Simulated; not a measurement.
# CPO+ (singlet): one geometry, many settings

What do other methods and options give for CPO+ (singlet) at this geometry, and how long do they take?

Computed with an electronic-structure code, Gaussian basis. Level: the settings change from run to run.

16 further runs of the same task are left out: 4 that didn't finish, 12 set aside as unsound or not needed. Runs told in other sessions of the task aren't counted.

### Step 1. The geometry

The geometry is a PBE0/def2-TZVP stationary point (not a proven minimum) of the parent state, kept for this charge and spin.

3 atoms, charge 1, spin multiplicity 1.

Atoms are counted from 1 here; the program's logs count them from 0.

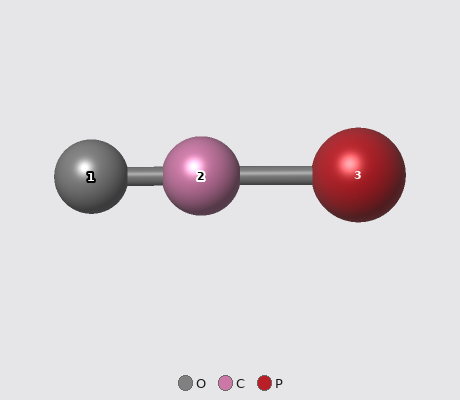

The structure; oxygen grey, carbon pink, phosphorus red; atoms are numbered from 1 in the order of the file.

### Step 2. CCSD on RHF/cc-pVDZ

The input, in.yaml:

```yaml
crystal:
  periodic: [false, false, false]
  atoms:
    - {symbol: O, position_ang: [0.000000, 0.000000, 1.323100]}
    - {symbol: C, position_ang: [0.000000, 0.000000, 0.166400]}
    - {symbol: P, position_ang: [0.000000, 0.000000, -1.489500]}
basis:
  gaussian: {orbitals: cc-pVDZ}
total_charge: 1
magnetization: {spin_polarized: false}
correlation: {method: ccsd, electrons: valence}
```

Started as:

```bash
$ dft run in.yaml --threads 1 --pin off --events-out ev --progress --plain --max-ram 2393MiB
```

Log, cut to the lines that bear on the results:

```text
Functional definition: HF
  name "HF"
  cite "Fock, Z. Phys. 61, 126 (1930) doi:10.1007/BF01340294"
  parent pbe
[...]
454 factors; integrals over basis functions are off by at most 1.3e-3 eV
[...]
mean field -12328.66784909 eV, -453.0701867829 hartree, gradient 1.1e-6 eV, S^2 0.000000; 3 other end points of the search recorded, 0 dependent functions left out; unrestricted orbitals would lower it
[...]
unrestricted determinant -12329.91316111 eV, -453.1159511556 hartree, S^2 1.0577
7 core orbitals not correlated: weight in the atoms' cores, before any rotation towards them, 1.000 or more for the frozen orbitals, at most 0.000 for the correlated occupied ones
reference -12328.66784909 eV, -453.0701867829 hartree; 7, 7 occupied and 32, 32 virtual orbitals, 454 factors
second order -10.65717839 eV of doubles, -0.00000000 eV of singles
cycle   1  -10.50138643 eV  change    1.6e-1 eV  update   1.3e-1
[...]
cycle  13  -11.16412837 eV  change    6.3e-6 eV  update   1.3e-5
WARN: the results are in doubt because among natural orbitals full CI differs from the method by -0.122 eV
Total energy: -12339.83197746 eV, -453.4804609332 hartree
In doubt: among natural orbitals full CI differs from the method by -0.122 eV
```

Wall time 1.3 s (1 thread of Arm Neoverse V1, shared host).

From the report: correlation -11.1641 eV; T1 0.022; largest double amplitude 0.13. The program marks this result as in doubt; its last lines say why.

### Step 3. BCCD on UHF/cc-pVDZ

in.yaml: that of step 2 with these lines changed.

```diff
@@ -9,3 +9,5 @@
 total_charge: 1
-magnetization: {spin_polarized: false}
-correlation: {method: ccsd, electrons: valence}
+magnetization: {spin_polarized: true, initial_magnetization: 0}
+correlation: {method: bccd, electrons: outside_noble_gas}
+scf: {lower_state_search: light}
+output: {forces: true}
```

Launched as before.

Log, cut to the lines that bear on the results:

```text
Functional definition: HF
  name "HF"
  cite "Fock, Z. Phys. 61, 126 (1930) doi:10.1007/BF01340294"
  parent pbe
[...]
454 factors; integrals over basis functions are off by at most 1.3e-3 eV
[...]
mean field -12329.91316111 eV, -453.1159511556 hartree, gradient 2.3e-6 eV, S^2 1.057745; 12 other end points of the search recorded, 0 dependent functions left out
determinant -12329.91316111 eV, -453.1159511556 hartree, with singles and doubles -12340.57101575 eV, -453.5076200895 hartree
determinant -12328.67771894 eV, -453.0705494933 hartree, with singles and doubles -12339.82104660 eV, -453.4800592315 hartree
determinant -12328.66784909 eV, -453.0701867829 hartree, with singles and doubles -12339.82716396 eV, -453.4802840402 hartree
7 core orbitals not correlated: weight in the atoms' cores, before any rotation towards them, 1.000 or more for the frozen orbitals, at most 0.000 for the correlated occupied ones
reference -12329.91316111 eV, -453.1159511556 hartree; 7, 7 occupied and 32, 32 virtual orbitals, 454 factors
second order -10.12356852 eV of doubles, -0.00000000 eV of singles
cycle   1  -10.59385025 eV  change    6.4e-2 eV  update   2.3e-2
[...]
cycle  16  -10.62150316 eV  change   -8.1e-8 eV  update   2.7e-7
WARN: the results are in doubt because among natural orbitals full CI differs from the method by +0.635 eV
[...]
Total energy: -12340.53466427 eV, -453.5062841972 hartree
Atom 0 at     0.000000     0.000000     1.323100 Å, force     0.000000     0.000000    -2.001084 eV/Å
Atom 1 at     0.000000     0.000000     0.166400 Å, force     0.000000     0.000000     5.889420 eV/Å
Atom 2 at     0.000000     0.000000    -1.489500 Å, force     0.000000     0.000000    -3.888336 eV/Å
Dipole moment:    -0.000000    -0.000000    -0.371781 e Å
In doubt: among natural orbitals full CI differs from the method by +0.635 eV
```

It took 11 s on 1 thread of Arm Neoverse V1, shared host.

From the report: ⟨S²⟩ of the determinant 1.058 (pure singlet: 0.00); correlation -10.6215 eV; largest double amplitude 0.15. The determinant of BCCD (⟨S²⟩ 1.06) is far from a pure spin state, so its energy mixes those of several spin states; that is harmless only where they are near-degenerate. The program marks this result as in doubt; its last lines say why.

### Step 4. CCSD(T) on UHF/cc-pVDZ

in.yaml: that of step 3 with these lines changed.

```diff
@@ -10,4 +10,3 @@
 magnetization: {spin_polarized: true, initial_magnetization: 0}
-correlation: {method: bccd, electrons: outside_noble_gas}
-scf: {lower_state_search: light}
-output: {forces: true}
+correlation: {method: ccsd_t, electrons: outside_noble_gas}
+accuracy: high
```

The command is unchanged.

Log, cut to the lines that bear on the results:

```text
Functional definition: HF
  name "HF"
  cite "Fock, Z. Phys. 61, 126 (1930) doi:10.1007/BF01340294"
  parent pbe
[...]
882 factors; integrals over basis functions are off by at most 3.8e-9 eV
[...]
mean field -12329.91323229 eV, -453.1159537711 hartree, gradient 5.7e-9 eV, S^2 1.057745; 12 other end points of the search recorded, 0 dependent functions left out
determinant -12329.91323229 eV, -453.1159537711 hartree, with singles and doubles -12340.57109562 eV, -453.5076230247 hartree
determinant -12328.67778053 eV, -453.0705517566 hartree, with singles and doubles -12339.82112541 eV, -453.4800621278 hartree
determinant -12328.66791084 eV, -453.0701890520 hartree, with singles and doubles -12339.82724315 eV, -453.4802869505 hartree
7 core orbitals not correlated: weight in the atoms' cores, before any rotation towards them, 1.000 or more for the frozen orbitals, at most 0.000 for the correlated occupied ones
reference -12329.91323229 eV, -453.1159537711 hartree; 7, 7 occupied and 32, 32 virtual orbitals, 882 factors
second order -10.12358719 eV of doubles, -0.00000000 eV of singles
cycle   1  -10.66012985 eV  change   -2.3e-3 eV  update   5.7e-3
[...]
cycle  24  -10.67199810 eV  change  -7.3e-11 eV  update  6.1e-10
perturbative correction -0.50739821 eV, -0.0186465402 hartree
WARN: the results are in doubt because among natural orbitals full CI differs from the method by +0.819 eV
Total energy: -12341.09262859 eV, -453.5267890077 hartree
In doubt: among natural orbitals full CI differs from the method by +0.819 eV
```

Run time: 11 s. Hardware: 1 thread of Arm Neoverse V1, shared host.

From the report: ⟨S²⟩ of the determinant 1.058 (pure singlet: 0.00); correlation -11.1794 eV; T1 0.024; largest double amplitude 0.14. The determinant of CCSD(T) (⟨S²⟩ 1.06) is far from a pure spin state, so its energy mixes those of several spin states; high orders of coupled cluster remove much of that, low ones don't. The program marks this result as in doubt; its last lines say why.

### Step 5. CCSD on RHF/cc-pVDZ

in.yaml: that of step 4 with these lines changed.

```diff
@@ -9,4 +9,5 @@
 total_charge: 1
-magnetization: {spin_polarized: true, initial_magnetization: 0}
-correlation: {method: ccsd_t, electrons: outside_noble_gas}
+magnetization: {spin_polarized: false}
+correlation: {method: ccsd, electrons: all}
 accuracy: high
+output: {forces: true}
```

The command is unchanged.

Log, cut to the lines that bear on the results:

```text
Functional definition: HF
  name "HF"
  cite "Fock, Z. Phys. 61, 126 (1930) doi:10.1007/BF01340294"
  parent pbe
[...]
882 factors; integrals over basis functions are off by at most 3.8e-9 eV
[...]
mean field -12328.66791084 eV, -453.0701890520 hartree, gradient 1.8e-8 eV, S^2 0.000000; 3 other end points of the search recorded, 0 dependent functions left out; unrestricted orbitals would lower it
[...]
unrestricted determinant -12329.91323228 eV, -453.1159537711 hartree, S^2 1.0577
reference -12328.66791084 eV, -453.0701890520 hartree; 14, 14 occupied and 32, 32 virtual orbitals, 882 factors
second order -10.96942448 eV of doubles, -0.00000000 eV of singles
cycle   1  -10.78547212 eV  change    1.8e-1 eV  update   1.3e-1
[...]
cycle  29  -11.44687791 eV  change   9.4e-10 eV  update   1.8e-9
WARN: the results are in doubt because among natural orbitals full CI differs from the method by -0.121 eV
[...]
Total energy: -12340.11478875 eV, -453.4908540564 hartree
Atom 0 at     0.000000     0.000000     1.323100 Å, force    -0.000000     0.000000    -1.087347 eV/Å
Atom 1 at     0.000000     0.000000     0.166400 Å, force    -0.000000    -0.000000     4.372446 eV/Å
Atom 2 at     0.000000     0.000000    -1.489500 Å, force     0.000000     0.000000    -3.285100 eV/Å
Dipole moment:    -0.000000    -0.000000    -0.447655 e Å
In doubt: among natural orbitals full CI differs from the method by -0.121 eV
```

It took 12 s on 1 thread of Arm Neoverse V1, shared host.

From the report: correlation -11.4469 eV; T1 0.016; largest double amplitude 0.12. The program marks this result as in doubt; its last lines say why.

### Step 6. BCCD(T) on UHF/6-31G*

The input, in.yaml:

```yaml
crystal:
  periodic: [false, false, false]
  atoms:
    - {symbol: O, position_ang: [0.000000, 0.000000, 1.323100]}
    - {symbol: C, position_ang: [0.000000, 0.000000, 0.166400]}
    - {symbol: P, position_ang: [0.000000, 0.000000, -1.489500]}
basis:
  gaussian: {orbitals: "6-31G*"}
total_charge: 1
magnetization: {spin_polarized: true, initial_magnetization: 0}
correlation: {method: bccd_t, electrons: outside_noble_gas, diis_vectors: 1}
output: {forces: true}
```

The command is unchanged.

Log, cut to the lines that bear on the results:

```text
Functional definition: HF
  name "HF"
  cite "Fock, Z. Phys. 61, 126 (1930) doi:10.1007/BF01340294"
  parent pbe
[...]
438 factors; integrals over basis functions are off by at most 6.7e-4 eV
[...]
mean field -12329.09591937 eV, -453.0859180753 hartree, gradient 3.8e-6 eV, S^2 1.053435; 13 other end points of the search recorded, 0 dependent functions left out
determinant -12329.09591937 eV, -453.0859180753 hartree, with singles and doubles -12339.57607844 eV, -453.4710568176 hartree
determinant -12327.88838762 eV, -453.0415421022 hartree, with singles and doubles -12338.82209266 eV, -453.4433483512 hartree
determinant -12327.87882478 eV, -453.0411906742 hartree, with singles and doubles -12338.82789611 eV, -453.4435616242 hartree
7 core orbitals not correlated: weight in the atoms' cores, before any rotation towards them, 1.000 or more for the frozen orbitals, at most 0.000 for the correlated occupied ones
reference -12329.09591937 eV, -453.0859180753 hartree; 7, 7 occupied and 35, 35 virtual orbitals, 438 factors
second order -9.97281735 eV of doubles, -0.00000000 eV of singles
cycle   1  -10.41841764 eV  change    6.2e-2 eV  update   2.4e-2
[...]
cycle  48  -10.44345320 eV  change    4.8e-7 eV  update   3.2e-7
perturbative correction -0.57616199 eV, -0.0211735626 hartree
WARN: the results are in doubt because among natural orbitals full CI differs from the method by +0.848 eV
[...]
Total energy: -12340.11553456 eV, -453.4908814644 hartree
Atom 0 at     0.000000     0.000000     1.323100 Å, force    -0.000000     0.000000    -0.560939 eV/Å
Atom 1 at     0.000000     0.000000     0.166400 Å, force    -0.000000     0.000000     4.077443 eV/Å
Atom 2 at     0.000000     0.000000    -1.489500 Å, force     0.000000     0.000000    -3.516505 eV/Å
Dipole moment:    -0.000000     0.000000    -0.356767 e Å
In doubt: among natural orbitals full CI differs from the method by +0.848 eV
```

It took 18 s on 1 thread of Arm Neoverse V1, shared host.

From the report: ⟨S²⟩ of the determinant 1.053 (pure singlet: 0.00); correlation -11.0196 eV; largest double amplitude 0.15. The determinant of BCCD(T) (⟨S²⟩ 1.05) is far from a pure spin state, so its energy mixes those of several spin states; that is harmless only where they are near-degenerate. Mind the lines of doubt at the end of the log.

### Step 7. All runs side by side

 † marks a result that the program doubts.

```
                   level         correlated  functions  energy (eV)   time
   CCSD on RHF/cc-pVDZ †            valence         46  -12339.8320  1.3 s
   BCCD on UHF/cc-pVDZ †  outside noble gas         46  -12340.5347   11 s
CCSD(T) on UHF/cc-pVDZ †  outside noble gas         46  -12341.0926   11 s
   CCSD on RHF/cc-pVDZ †                all         46  -12340.1148   12 s
 BCCD(T) on UHF/6-31G* †  outside noble gas         49  -12340.1155   18 s
```

### Step 8. Results

| quantity | value |
| --- | --- |
| runs | 5 |
| quickest | CCSD on RHF/cc-pVDZ †, 1.3 s |
| slowest | BCCD(T) on UHF/6-31G* †, 18 s |

**Reading.** Total energies in different bases, with other cores or another treatment of relativity can't be set against each other. BCCD(T) on UHF/6-31G* † took 14 times as long as CCSD on RHF/cc-pVDZ †; the jobs differ in more than the method.
